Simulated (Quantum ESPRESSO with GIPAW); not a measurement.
# ¹⁹F shift of BaLiF₃, calculated and measured

BaLiF₃ in the cubic space group Pm3̄m. The magnetic shielding tensors come from a GIPAW calculation (PBEsol, Quantum ESPRESSO), after the atoms had been relaxed in the given cell. Shifts (zero: CFCl₃) follow from the shieldings by a line fitted to 13 measured values of other solids, which scatter about it by 7.2 ppm. The spectrum is drawn from the tensors for spinning at 60 kHz in 14.1 T, with lines 2.0 ppm wide; couplings between nuclei are left out.

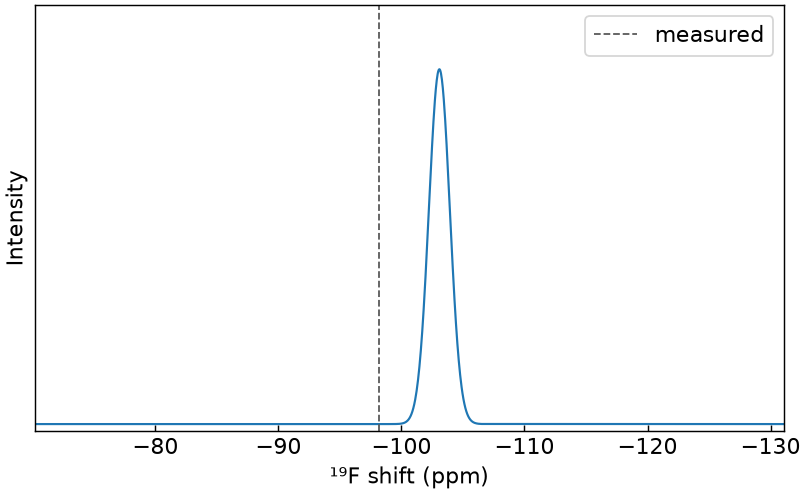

All F atoms are equivalent, each with two Li and four Ba at 1.99 to 2.82 Å.

Spinning sidebands, none over 4 % of the strongest line, lie outside the window. Measured shift (dashed): −98.2 ppm, in “NMR parameters in alkali, alkaline earth and rare earth fluorides from first principle calculations” (2011, arXiv:1105.1645), which quotes earlier work. The calculation misses it by 4.9 ppm.

Wall times in the study that this comes from, which may hold more runs than are used here (PBEsol, BaLiF3, 5 atoms, k-mesh 4×4×4, cutoff 55 Ry), all on 4 MPI ranks of Arm Neoverse V1, shared host:

| program | run | wall time |
| --- | --- | --- |
| Quantum ESPRESSO's pw.x | SCF | 11 s |
| Quantum ESPRESSO's gipaw.x | NMR shieldings | 25 s |

Each time is that of one step. Some steps read the files of earlier runs, which need not all be listed here.

[This study's Quantum ESPRESSO runs used a patched development version (8.0dev).]
